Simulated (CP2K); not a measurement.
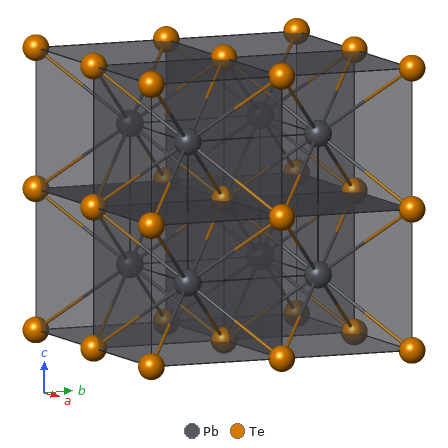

System: TePb, space group Pm-3m (No. 221). The picture shows the conventional cell.

Structure:
```cif
data_structure
_symmetry_space_group_name_H-M 'P 1'
_symmetry_Int_Tables_number 1
_cell_length_a 4.0023
_cell_length_b 4.0023
_cell_length_c 4.0023
_cell_angle_alpha 90.000
_cell_angle_beta 90.000
_cell_angle_gamma 90.000
_cell_volume 64.11
loop_
_atom_site_label
_atom_site_type_symbol
_atom_site_fract_x
_atom_site_fract_y
_atom_site_fract_z
_atom_site_occupancy
Pb1 Pb 0.00000 0.00000 0.00000 1
Te1 Te 0.50000 0.50000 0.50000 1
```

Calculation (CP2K 2026.2): DFT in Gaussian orbitals with a plane-wave density, no spin polarisation; energies at scaled volumes of the given cell, shape and fractions fixed, counted from the fit's minimum, third-order Birch-Murnaghan fit. Level: PBEsol.

```json
{"setting": "k mesh", "value": "7×7×7"}
{"setting": "occupations", "value": "Fermi–Dirac"}
{"setting": "smearing width", "value": "0.01 eV"}
{"setting": "potentials", "value": "GTH PBE with UZH TZVP basis"}
{"setting": "density cutoff", "value": "6123 eV"}
{"setting": "program settings", "value": "ngrids 4, basis sets Pb TZVP-MOLOPT-PBE-GTH-q4, basis sets Te TZVP-MOLOPT-PBE-GTH-q6, cutoff ry 450 Ry, rel cutoff ry 60 Ry"}
```

Predict the energy and pressure against volume. The volume takes the values 30.13, 30.77, 31.41, 32.05, 32.70, 33.34, 33.98 Å³/atom.

A third-order Birch–Murnaghan fit gives V0 = 31.53 Å³/atom, B0 = 42.4 GPa and B′ = 4.4. The energy is 8.96 meV/atom at volume 30.13 Å³/atom and 21.98 meV/atom at 33.98 Å³/atom; the lowest computed point is at volume 31.41 Å³/atom (0.11 meV/atom), in a single well. The pressure falls from 2.22 GPa at volume 30.13 Å³/atom to −2.73 GPa at 33.98 Å³/atom, and changes sign near 31.51 Å³/atom.

```
volume (Å³/atom)  energy (meV/atom)  pressure (GPa)
           30.13               8.96            2.22
           30.77               2.41            1.07
           31.41               0.11            0.12
           32.05               1.19           -0.65
           32.70               5.30           -1.40
           33.34              12.32           -2.10
           33.98              21.98           -2.73
```

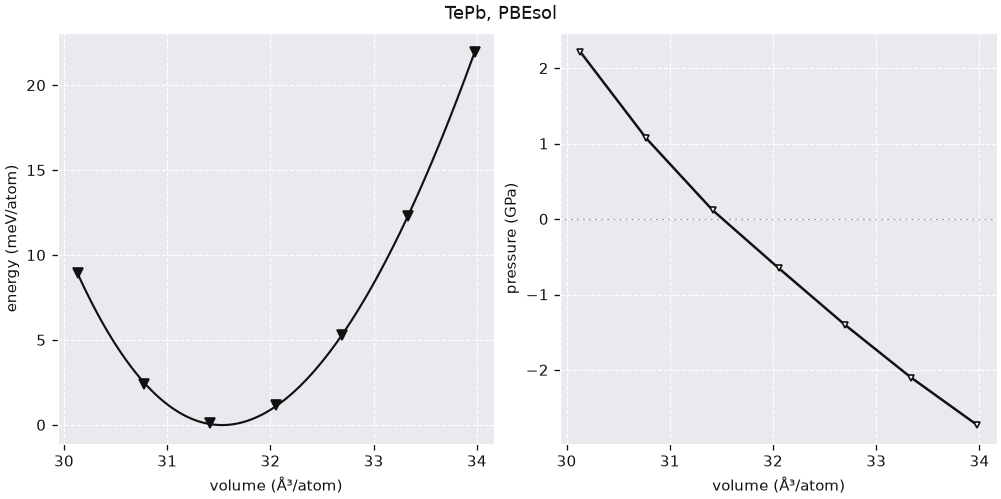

Keep in mind: spin-orbit coupling left out, heavy elements.

The PBEsol equation of state behind this (2 atoms in its input) needed 47 s of wall time on 2 threads of Arm Neoverse V2. The host was shared with other jobs.
